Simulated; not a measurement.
# Energy along a hop: V_S in Ga₂S₃

An S vacancy in Ga₂S₃ (Cc), in a supercell of 80 atoms. A path for an S atom between two relaxed sites was found by the nudged elastic band method with five images, the highest of which climbs to the saddle (PBEsol). Points are images; the line only guides the eye.

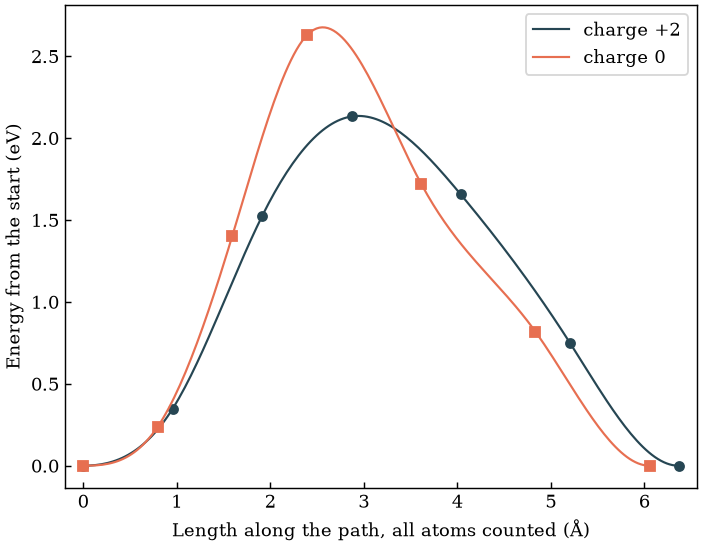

The hop is easiest in charge state +2 and hardest in 0. The barrier in charge state +2 is 2.13 eV, the same both ways to within 0.01 eV. At the highest image the moving S atom is 2.17 Å from its nearest neighbour, a Ga atom, against 2.23 Å at the start. The barrier in charge state 0 is 2.63 eV, the same both ways to within 0.01 eV. With an assumed attempt frequency of 10¹³ per second, that means practically no hops at 500 K in charge state +2. Charged cells stand in a uniform background.

Unless a measurement is named, the values are calculated.

Measured cost of the runs behind these results (nudged elastic band, PBEsol, Ga32S47, 79 atoms, k-mesh 1×1×1, cutoff 420 eV), all on 1 × NVIDIA GB200 (shared by up to 2 runs) with 32 threads of Arm Neoverse V2, shared host:

| charge | wall time |
| --- | --- |
| +2 | 53 s |
| 0 | 58 s |
